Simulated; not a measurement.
# NaHF2: a line through an energy map

How does the energy of NaHF₂ (R-3m, No. 166; 4 atoms in the cell) vary with lattice constant a (and b), at lattice constant c = 11.83 Å?

Method: DFT PBE+D3(BJ), scalar-relativistic, plane waves, PAW.

## 1. Starting point

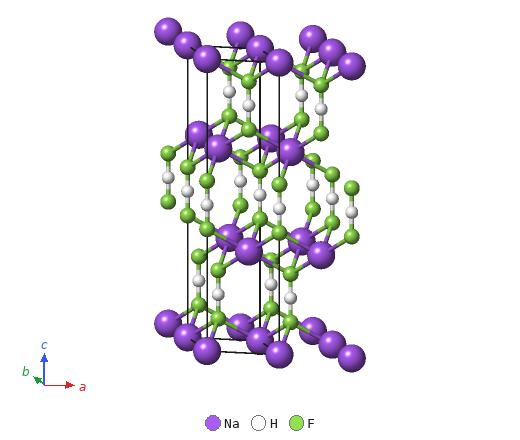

The starting structure, seen slightly off an axis (sodium purple, hydrogen white, fluorine green). 2×2×1 cells are drawn. Atoms on the faces are drawn again on the opposite ones. The cell drawn here is the conventional one, which holds 3 of the cells typed in the input.

Coordinates:

```
CELL_PARAMETERS angstrom
1.73867 1.00382 4.60527
-1.73867 1.00382 4.60527
0.00000 -2.00764 4.60527
ATOMIC_POSITIONS crystal
Na 0.00000 0.00000 0.00000
H 0.50000 0.50000 0.50000
F 0.41725 0.41725 0.41725
F 0.58275 0.58275 0.58275
```

It is the result of an earlier relaxation at this level (volume 12.06 Å³/atom; gap on the mesh: 6.94 eV).

## 2. Plan of the line

The energy is mapped over the lattice constants a and c of the conventional cell.

First coordinate, lattice constant a (and b): 7 values from 3.234 to 3.721 Å. Second coordinate, lattice constant c: 7 values from 10.83 to 16.80 Å.

Nothing else is relaxed (fractional coordinates fixed). Energies count from the relaxed crystal. Points are written as (first, second).

## 3. Point (3.234 Å, 11.83 Å)

Input file input.yaml:

```yaml
crystal:
  lattice:
    - [1.61695, 0.9335465178, 3.9421]
    - [-1.61695, 0.9335465178, 3.9421]
    - [0.0, -1.8670930355, 3.9421]
  atoms:
    - { symbol: Na, position: [0.0, 0.0, 0.0] }
    - { symbol: H, position: [0.5, 0.5, 0.5] }
    - { symbol: F, position: [0.4172472278, 0.4172472278, 0.4172472278] }
    - { symbol: F, position: [0.5827527722, 0.5827527722, 0.5827527722] }
basis:
  ecutwfc: 520.0
kpoints:
  mp_grid: { grid: [9, 9, 9] }
hamiltonian:
  xc: pbe
  dispersion: d3bj
scf:
  occupations: { method: gaussian, width: 0.05 }
output:
  forces: true
  stress: true
  eigenvalues: true
```

Started as:

```sh
> dft run input.yaml --threads 1 --pin off --max-ram 2048MiB --backend cpu --events-out ev --progress --plain --runs-dir out
```

The log of the run (excerpt; [...] marks lines left out):

```text
Warning: RAYON_NUM_THREADS=1 ignored (pool sized by the plan → 1); use --threads N
[...]
Pseudopotentials: kind: paw
Pseudopotential: Na, paw, valence charge 9, recommended cutoff 420 eV (normal), Na.paw
Pseudopotential: H, paw, valence charge 1, recommended cutoff 420 eV (normal), H.paw
Pseudopotential: F, paw, valence charge 7, recommended cutoff 420 eV (normal), F.paw
Functional definition: PBE
[...]
Crystal: 4 atoms, lattice volume = 35.704 Å³
Basis set: ecut = 520 eV, 927 PW (Γ), exchange–correlation on 72×72×72 points (8 copies of the dense FFT grid, shifted against one another)
Bands: 16, of which v1, the nominal top of the filled ones, is band 12 counted from 1 (11 counted from 0)
Symmetry: 12 space group operations
Space group: R-3m (ITA 166), of the structure as read, at distance tolerance 3.3e-5 Å
k-points: 85 of 729
[...]
SCF iter   1: F=—  HF=-3121.290286 eV  |F-HF|=—  |Δ(HF+E_count)|=         —  Δρ=3.49e-3  dr2=3.61e-3  ethr=1.77e-3  ⟨swp⟩=5.8  Hψ=7456  notcnv=0
[...]
SCF iter   6: F=-3121.296591 eV  HF=-3121.296591 eV  |F-HF|=3.47e-10  |Δ(HF+E_count)|=   1.35e-7  Δρ=5.78e-6  dr2=6.53e-9  ethr=4.17e-10  ⟨swp⟩=6.1  Hψ=6477  notcnv=0
[...]
SCF converged after 6 iterations
Free energy (F): -3121.296591 eV
[...]
E sigma→0 (E₀):  -3121.296591 eV
Fermi energy:    4.741736 eV
[...]
--- Forces (eV/Å), atoms counted from 1 ---
  atom   1  Na    -0.00000000     0.00000000     0.00000000
  atom   2  H     -0.00000000     0.00000000     0.00000000
  atom   3  F      0.00000000    -0.00000000    -6.94351642
  atom   4  F     -0.00000000     0.00000000     6.94351642
[...]
--- Stress (GPa, compression-positive) ---
       14.567833       0.000000       0.000000
        0.000000      14.567833       0.000000
        0.000000       0.000000      84.691784
  P = ⅓ Tr σ = 37.9425 GPa (379.425 kbar)
--- Band table (eV; the first three rows and the last of 85) ---
  k-point 0: bands = ["-45.3720", "-21.7647", "-19.0947", "-17.2512", "-17.2512", "-16.9384", "-5.9627", "-0.4364", "-0.4364", "0.1103", "0.1103", "0.9482", "8.5353", "16.0080", "17.9203", "20.8654"]
[...]
```

Run time: 8 s. Hardware: 1 thread of Intel Xeon at 2.50GHz (Skylake/Cascade Lake), shared host; peak memory 0.38 GiB.

On the map this point reads 379 meV/atom.

## 4. The run at (3.315 Å, 11.83 Å)

Edit input.yaml of step 3 so:

```diff
@@ -2,5 +2,5 @@
   lattice:
-    - [1.61695, 0.9335465178, 3.9421]
-    - [-1.61695, 0.9335465178, 3.9421]
-    - [0.0, -1.8670930355, 3.9421]
+    - [1.65755, 0.9569869387, 3.9421]
+    - [-1.65755, 0.9569869387, 3.9421]
+    - [0.0, -1.9139738774, 3.9421]
   atoms:
```

Started as:

```sh
> dft run input.yaml --threads 1 --pin off --max-ram 2048MiB --backend cpu --events-out ev --progress --plain --runs-dir out
```

The log of the run (excerpt; [...] marks lines left out):

```text
[...]
SCF converged after 6 iterations
Free energy (F): -3121.434779 eV
[...]
E sigma→0 (E₀):  -3121.434779 eV
Fermi energy:    4.227191 eV
[...]
--- Forces (eV/Å), atoms counted from 1 ---
  atom   1  Na     0.00000000     0.00000000    -0.00000000
  atom   2  H     -0.00000000     0.00000000    -0.00000000
  atom   3  F      0.00000000     0.00000000    -7.22788708
  atom   4  F     -0.00000000     0.00000000     7.22788708
[...]
--- Stress (GPa, compression-positive) ---
       10.010479       0.000000       0.000000
        0.000000      10.010479       0.000000
        0.000000       0.000000      78.299937
  P = ⅓ Tr σ = 32.7736 GPa (327.736 kbar)
--- Band table (eV; the first three rows and the last of 85) ---
  k-point 0: bands = ["-45.9193", "-22.0910", "-19.3931", "-17.8022", "-17.8022", "-17.5398", "-6.2422", "-0.8604", "-0.8604", "-0.2704", "-0.2704", "0.5674", "7.8870", "15.4097", "17.2831", "19.9178"]
[...]
```

Run time: 8.4 s. Hardware: 1 thread of Intel Xeon at 2.50GHz (Skylake/Cascade Lake), shared host; peak memory 0.38 GiB.

That is 344 meV/atom from the zero.

## 5. Grid point (3.396 Å, 11.83 Å)

Edit input.yaml of step 4 so:

```diff
@@ -2,5 +2,5 @@
   lattice:
-    - [1.65755, 0.9569869387, 3.9421]
-    - [-1.65755, 0.9569869387, 3.9421]
-    - [0.0, -1.9139738774, 3.9421]
+    - [1.6981, 0.9803984921, 3.9421]
+    - [-1.6981, 0.9803984921, 3.9421]
+    - [0.0, -1.9607969842, 3.9421]
   atoms:
```

Started as:

```sh
> dft run input.yaml --threads 1 --pin off --max-ram 2048MiB --backend cpu --events-out ev --progress --plain --runs-dir out
```

The log of the run (excerpt; [...] marks lines left out):

```text
[...]
SCF converged after 6 iterations
Free energy (F): -3121.528879 eV
[...]
E sigma→0 (E₀):  -3121.528879 eV
Fermi energy:    3.754310 eV
[...]
--- Forces (eV/Å), atoms counted from 1 ---
  atom   1  Na     0.00000000     0.00000000    -0.00000000
  atom   2  H      0.00000000     0.00000000    -0.00000000
  atom   3  F      0.00000000     0.00000000    -7.46335012
  atom   4  F      0.00000000    -0.00000000     7.46335012
[...]
--- Stress (GPa, compression-positive) ---
        6.366677       0.000000       0.000000
        0.000000       6.366677      -0.000000
        0.000000      -0.000000      72.799865
  P = ⅓ Tr σ = 28.5111 GPa (285.111 kbar)
--- Band table (eV; the first three rows and the last of 85) ---
  k-point 0: bands = ["-46.4398", "-22.3896", "-19.6739", "-18.3245", "-18.3245", "-18.1010", "-6.4958", "-1.2444", "-1.2444", "-0.6139", "-0.6139", "0.2181", "7.2905", "14.8662", "16.6953", "19.0341"]
[...]
```

Run time: 8.2 s. Hardware: 1 thread of Intel Xeon at 2.50GHz (Skylake/Cascade Lake), shared host; peak memory 0.39 GiB.

On the map this point reads 321 meV/atom.

## 6. Again, with pseudopotentials.kind nc, pseudopotentials.accuracy standard, n_extra_bands 8, ecutwfc left to its default

Edit input.yaml of step 5 so:

```diff
@@ -10,4 +10,2 @@
     - { symbol: F, position: [0.5827527722, 0.5827527722, 0.5827527722] }
-basis:
-  ecutwfc: 520.0
 kpoints:
@@ -17,7 +15,9 @@
   dispersion: d3bj
+  pseudopotentials: { kind: nc, accuracy: standard }
 scf:
   occupations: { method: gaussian, width: 0.05 }
+  n_extra_bands: 8
 output:
   forces: true
+  eigenvalues: true
   stress: true
-  eigenvalues: true
```

Started as:

```sh
> dft run input.yaml --threads 1 --pin off --max-ram 2048MiB --backend cpu --events-out ev --progress --plain --runs-dir out
```

The log of the run (excerpt; [...] marks lines left out):

```text
Warning: RAYON_NUM_THREADS=1 ignored (pool sized by the plan → 1); use --threads N
scf.n_extra_bands = 8 over 12 filled bands (N_el = 24.0): the run solves 20 bands
[...]
Pseudopotentials: kind: nc
Pseudopotential: Na, nc, valence charge 9, recommended cutoff 1197.300995 eV (normal), Na.nc.paw (PseudoDojo's, or run here from an input of PseudoDojo's; its table is named by hamiltonian.pseudopotentials.accuracy)
Pseudopotential: H, nc, valence charge 1, recommended cutoff 979.609905 eV (normal), H.nc.paw (PseudoDojo's, or run here from an input of PseudoDojo's; its table is named by hamiltonian.pseudopotentials.accuracy)
Pseudopotential: F, nc, valence charge 7, recommended cutoff 1142.878222 eV (normal), F.nc.paw (PseudoDojo's, or run here from an input of PseudoDojo's; its table is named by hamiltonian.pseudopotentials.accuracy)
[... 1 set-up line as earlier in the session ...]
[...]
Crystal: 4 atoms, lattice volume = 39.377 Å³
[...]
SCF converged after 7 iterations
Free energy (F): -2605.102078 eV
[...]
E sigma→0 (E₀):  -2605.102078 eV
Fermi energy:    3.677685 eV
[...]
--- Forces (eV/Å), atoms counted from 1 ---
  atom   1  Na     0.00000000    -0.00000000     0.00000000
  atom   2  H     -0.00000000     0.00000000     0.00000000
  atom   3  F      0.00000000     0.00000000    -7.25911697
  atom   4  F      0.00000000    -0.00000000     7.25911697
[...]
--- Stress (GPa, compression-positive) ---
        6.253563       0.000000       0.000000
        0.000000       6.253563      -0.000000
        0.000000      -0.000000      70.988384
  P = ⅓ Tr σ = 27.8318 GPa (278.318 kbar)
--- Band table (eV; the first three rows and the last of 85) ---
  k-point 0: bands = ["-46.4959", "-22.3593", "-19.6645", "-18.4092", "-18.4092", "-18.1685", "-6.5675", "-1.3085", "-1.3085", "-0.6770", "-0.6770", "0.0884", "7.2670", "14.8434", "16.6744", "19.0555", "19.0555", "22.1821", "22.1821", "22.2907"]
[...]
```

Wall time 30 s (1 thread of Intel Xeon at 2.50GHz (Skylake/Cascade Lake), shared host); peak memory 0.53 GiB.

```
    run     ending   energy change  pressure (GPa)  gap (eV)  force (eV/Å)  cycles   time
 step 5  converged               -            28.5      7.07          7.46       6  8.2 s
variant  converged  not comparable            27.8      7.18          7.26       7   30 s
```

A change of potentials puts the total energy on another scale; the pressure goes from 28.5 to 27.8 GPa, the gap on the mesh goes from 7.07 to 7.18 eV and the largest force goes from 7.46 to 7.26 eV/Å. The cutoff changed too. Cost: 7 SCF cycles against 6, 30 s against 8.2 s.

## 7. The run at (3.477 Å, 11.83 Å)

Edit input.yaml of step 5 so:

```diff
@@ -2,5 +2,5 @@
   lattice:
-    - [1.6981, 0.9803984921, 3.9421]
-    - [-1.6981, 0.9803984921, 3.9421]
-    - [0.0, -1.9607969842, 3.9421]
+    - [1.7386654324, 1.0038189554, 3.9421]
+    - [-1.7386654324, 1.0038189554, 3.9421]
+    - [0.0, -2.0076379108, 3.9421]
   atoms:
```

Started as:

```sh
> dft run input.yaml --threads 1 --pin off --max-ram 2048MiB --backend cpu --events-out ev --progress --plain --runs-dir out
```

The log of the run (excerpt; [...] marks lines left out):

```text
Warning: RAYON_NUM_THREADS=1 ignored (pool sized by the plan → 1); use --threads N
[...]
[... 5 set-up lines as earlier in the session ...]
[...]
Crystal: 4 atoms, lattice volume = 41.281 Å³
Basis set: ecut = 520 eV, 1119 PW (Γ), exchange–correlation on 72×72×72 points (8 copies of the dense FFT grid, shifted against one another)
Bands: 16, of which v1, the nominal top of the filled ones, is band 12 counted from 1 (11 counted from 0)
[... 1 set-up line as earlier in the session ...]
Space group: R-3m (ITA 166), of the structure as read, at distance tolerance 3.5e-5 Å
k-points: 85 of 729
[...]
SCF iter   6: F=-3121.586517 eV  HF=-3121.586517 eV  |F-HF|=9.58e-9  |Δ(HF+E_count)|=   7.65e-7  Δρ=6.88e-6  dr2=6.10e-9  ethr=4.17e-10  ⟨swp⟩=5.2  Hψ=5995  notcnv=0
[...]
SCF converged after 6 iterations
Free energy (F): -3121.586517 eV
[...]
E sigma→0 (E₀):  -3121.586517 eV
Fermi energy:    3.318830 eV
[...]
--- Forces (eV/Å), atoms counted from 1 ---
  atom   1  Na     0.00000000    -0.00000000     0.00000000
  atom   2  H     -0.00000000     0.00000000    -0.00000000
  atom   3  F     -0.00000000    -0.00000000    -7.65866863
  atom   4  F     -0.00000000     0.00000000     7.65866863
[...]
--- Stress (GPa, compression-positive) ---
        3.456700       0.000000       0.000000
        0.000000       3.456700       0.000000
        0.000000       0.000000      68.021333
  P = ⅓ Tr σ = 24.9782 GPa (249.782 kbar)
--- Band table (eV; the first three rows and the last of 85) ---
  k-point 0: bands = ["-46.9362", "-22.6635", "-19.9394", "-18.8213", "-18.8213", "-18.6256", "-6.7269", "-1.5929", "-1.5929", "-0.9248", "-0.9248", "-0.1022", "6.7398", "14.3704", "16.1515", "18.2076"]
[...]
```

It took 8.2 s on 1 thread of Intel Xeon at 2.50GHz (Skylake/Cascade Lake), shared host; peak memory 0.39 GiB.

On the map this point reads 306 meV/atom.

## 8. Point (3.558 Å, 11.83 Å)

Edit input.yaml of step 7 so:

```diff
@@ -2,5 +2,5 @@
   lattice:
-    - [1.7386654324, 1.0038189554, 3.9421]
-    - [-1.7386654324, 1.0038189554, 3.9421]
-    - [0.0, -2.0076379108, 3.9421]
+    - [1.77925, 1.0272504665, 3.9421]
+    - [-1.77925, 1.0272504665, 3.9421]
+    - [0.0, -2.0545009329, 3.9421]
   atoms:
```

Started as:

```sh
> dft run input.yaml --threads 1 --pin off --max-ram 2048MiB --backend cpu --events-out ev --progress --plain --runs-dir out
```

The log of the run (excerpt; [...] marks lines left out):

```text
[...]
SCF converged after 6 iterations
Free energy (F): -3121.613907 eV
[...]
E sigma→0 (E₀):  -3121.613907 eV
Fermi energy:    2.916726 eV
[...]
--- Forces (eV/Å), atoms counted from 1 ---
  atom   1  Na     0.00000000     0.00000000    -0.00000000
  atom   2  H      0.00000000     0.00000000     0.00000000
  atom   3  F      0.00000000    -0.00000000    -7.82055469
  atom   4  F      0.00000000     0.00000000     7.82055469
[...]
--- Stress (GPa, compression-positive) ---
        1.141202       0.000000       0.000000
        0.000000       1.141202       0.000000
        0.000000       0.000000      63.834716
  P = ⅓ Tr σ = 22.0390 GPa (220.390 kbar)
--- Band table (eV; the first three rows and the last of 85) ---
  k-point 0: bands = ["-47.4096", "-22.9148", "-20.1922", "-19.2944", "-19.2944", "-19.1150", "-6.9377", "-1.9097", "-1.9097", "-1.2066", "-1.2066", "-0.3965", "6.2300", "13.9167", "15.6476", "17.4329"]
[...]
```

It took 8.3 s on 1 thread of Intel Xeon at 2.50GHz (Skylake/Cascade Lake), shared host; peak memory 0.39 GiB.

On the map this point reads 299 meV/atom.

## 9. Point (3.640 Å, 11.83 Å)

Edit input.yaml of step 8 so:

```diff
@@ -2,5 +2,5 @@
   lattice:
-    - [1.77925, 1.0272504665, 3.9421]
-    - [-1.77925, 1.0272504665, 3.9421]
-    - [0.0, -2.0545009329, 3.9421]
+    - [1.8198, 1.0506620199, 3.9421]
+    - [-1.8198, 1.0506620199, 3.9421]
+    - [0.0, -2.1013240397, 3.9421]
   atoms:
```

Started as:

```sh
> dft run input.yaml --threads 1 --pin off --max-ram 2048MiB --backend cpu --events-out ev --progress --plain --runs-dir out
```

The log of the run (excerpt; [...] marks lines left out):

```text
Warning: RAYON_NUM_THREADS=1 ignored (pool sized by the plan → 1); use --threads N
[...]
[... 5 set-up lines as earlier in the session ...]
[...]
Crystal: 4 atoms, lattice volume = 45.224 Å³
Basis set: ecut = 520 eV, 1221 PW (Γ), exchange–correlation on 72×72×72 points (8 copies of the dense FFT grid, shifted against one another)
Bands: 16, of which v1, the nominal top of the filled ones, is band 12 counted from 1 (11 counted from 0)
[... 1 set-up line as earlier in the session ...]
Space group: R-3m (ITA 166), of the structure as read, at distance tolerance 3.6e-5 Å
k-points: 85 of 729
[...]
SCF iter   6: F=-3121.616210 eV  HF=-3121.616210 eV  |F-HF|=4.52e-9  |Δ(HF+E_count)|=   3.70e-7  Δρ=6.59e-6  dr2=7.99e-9  ethr=4.17e-10  ⟨swp⟩=6.4  Hψ=6410  notcnv=0
[...]
SCF converged after 6 iterations
Free energy (F): -3121.616210 eV
[...]
E sigma→0 (E₀):  -3121.616210 eV
Fermi energy:    2.545504 eV
[...]
--- Forces (eV/Å), atoms counted from 1 ---
  atom   1  Na    -0.00000000     0.00000000     0.00000000
  atom   2  H      0.00000000     0.00000000    -0.00000000
  atom   3  F      0.00000000    -0.00000000    -7.95454459
  atom   4  F     -0.00000000     0.00000000     7.95454459
[...]
--- Stress (GPa, compression-positive) ---
       -0.690385       0.000000       0.000000
        0.000000      -0.690385       0.000000
        0.000000       0.000000      60.143471
  P = ⅓ Tr σ = 19.5876 GPa (195.876 kbar)
--- Band table (eV; the first three rows and the last of 85) ---
  k-point 0: bands = ["-47.8611", "-23.1452", "-20.4365", "-19.7451", "-19.7451", "-19.5679", "-7.1301", "-2.1975", "-2.1975", "-1.4616", "-1.4616", "-0.6667", "5.7577", "13.5009", "15.1810", "16.7067"]
[...]
```

Run time: 9.2 s. Hardware: 1 thread of Intel Xeon at 2.50GHz (Skylake/Cascade Lake), shared host; peak memory 0.39 GiB.

On the map this point reads 299 meV/atom.

## 10. The run at (3.721 Å, 11.83 Å)

Edit input.yaml of step 9 so:

```diff
@@ -2,5 +2,5 @@
   lattice:
-    - [1.8198, 1.0506620199, 3.9421]
-    - [-1.8198, 1.0506620199, 3.9421]
-    - [0.0, -2.1013240397, 3.9421]
+    - [1.86035, 1.0740735733, 3.9421]
+    - [-1.86035, 1.0740735733, 3.9421]
+    - [0.0, -2.1481471466, 3.9421]
   atoms:
```

Started as:

```sh
> dft run input.yaml --threads 1 --pin off --max-ram 2048MiB --backend cpu --events-out ev --progress --plain --runs-dir out
```

The log of the run (excerpt; [...] marks lines left out):

```text
Warning: RAYON_NUM_THREADS=1 ignored (pool sized by the plan → 1); use --threads N
[...]
[... 5 set-up lines as earlier in the session ...]
[...]
Crystal: 4 atoms, lattice volume = 47.262 Å³
Basis set: ecut = 520 eV, 1257 PW (Γ), exchange–correlation on 72×72×72 points (8 copies of the dense FFT grid, shifted against one another)
Bands: 16, of which v1, the nominal top of the filled ones, is band 12 counted from 1 (11 counted from 0)
[... 2 set-up lines as earlier in the session ...]
k-points: 85 of 729
[...]
SCF iter   6: F=-3121.597858 eV  HF=-3121.597858 eV  |F-HF|=5.01e-9  |Δ(HF+E_count)|=   3.03e-7  Δρ=6.78e-6  dr2=9.25e-9  ethr=4.17e-10  ⟨swp⟩=6.7  Hψ=6612  notcnv=0
[...]
SCF converged after 6 iterations
Free energy (F): -3121.597858 eV
[...]
E sigma→0 (E₀):  -3121.597858 eV
Fermi energy:    2.201951 eV
[...]
--- Forces (eV/Å), atoms counted from 1 ---
  atom   1  Na     0.00000000     0.00000000    -0.00000000
  atom   2  H      0.00000000     0.00000000     0.00000000
  atom   3  F      0.00000000    -0.00000000    -8.06542565
  atom   4  F      0.00000000    -0.00000000     8.06542565
[...]
--- Stress (GPa, compression-positive) ---
       -2.132038       0.000000       0.000000
        0.000000      -2.132038       0.000000
        0.000000       0.000000      56.860757
  P = ⅓ Tr σ = 17.5322 GPa (175.322 kbar)
--- Band table (eV; the first three rows and the last of 85) ---
  k-point 0: bands = ["-48.2923", "-23.3567", "-20.6800", "-20.1752", "-20.1752", "-19.9804", "-7.3060", "-2.4595", "-2.4595", "-1.6931", "-1.6931", "-0.9148", "5.3187", "13.1181", "14.7480", "16.0242"]
[...]
```

Run time: 8.7 s. Hardware: 1 thread of Intel Xeon at 2.50GHz (Skylake/Cascade Lake), shared host; peak memory 0.4 GiB.

On the map this point reads 304 meV/atom.

## 11. What came out

| lattice constant a (and b) (Å) | step | energy (meV/atom) | slope (meV/atom per Å) | pressure (GPa) | band gap on the k-mesh (eV) | largest force on an atom (eV/Å) |
| --- | --- | --- | --- | --- | --- | --- |
| 3.234 | 3 | 379 | −502 | 37.9 | 7.59 | 6.94 |
| 3.315 | 4 | 344 | −354 | 32.8 | 7.32 | 7.23 |
| 3.396 | 5 | 321 | −230 | 28.5 | 7.07 | 7.46 |
| 3.477 | 7 | 306 | −128 | 25.0 | 6.84 | 7.66 |
| 3.558 | 8 | 299 | −43 | 22.0 | 6.63 | 7.82 |
| 3.640 | 9 | 299 | 27 | 19.6 | 6.42 | 7.96 |
| 3.721 | 10 | 304 | 85 | 17.5 | 6.23 | 8.06 |

Energies count from the relaxed crystal. Slopes come from the forces and the stress, not from differences of energies.

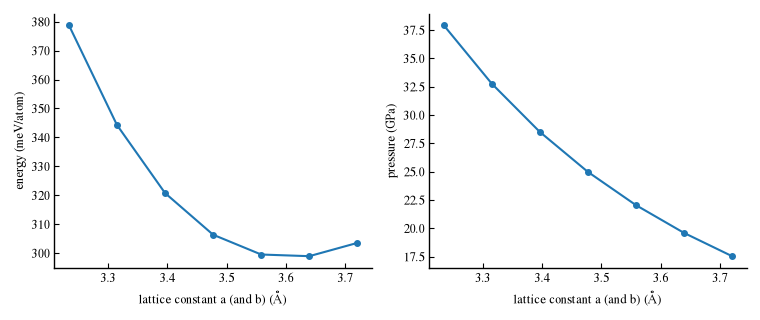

Energy and pressure along the line.

```
                                                                                                                                         run                                                                                            outcome
step 6, run with pseudopotentials.kind nc, pseudopotentials.accuracy standard, n_extra_bands 8, ecutwfc left to its default (against step 5)  converged; the pressure goes from 28.5 to 27.8 GPa; the gap on the mesh goes from 7.07 to 7.18 eV
```

Along the line the energy is lowest at 3.640 Å, 299 meV/atom from the zero. Energies and slopes round the minimum, fitted together, put the minimum at 3.6068 Å, with a curvature of about 850 meV/atom per Å². The highest point, at 3.234 Å, lies 80 meV/atom above the lowest. This is one cut through a surface in two coordinates; the map's lowest point lies off it.
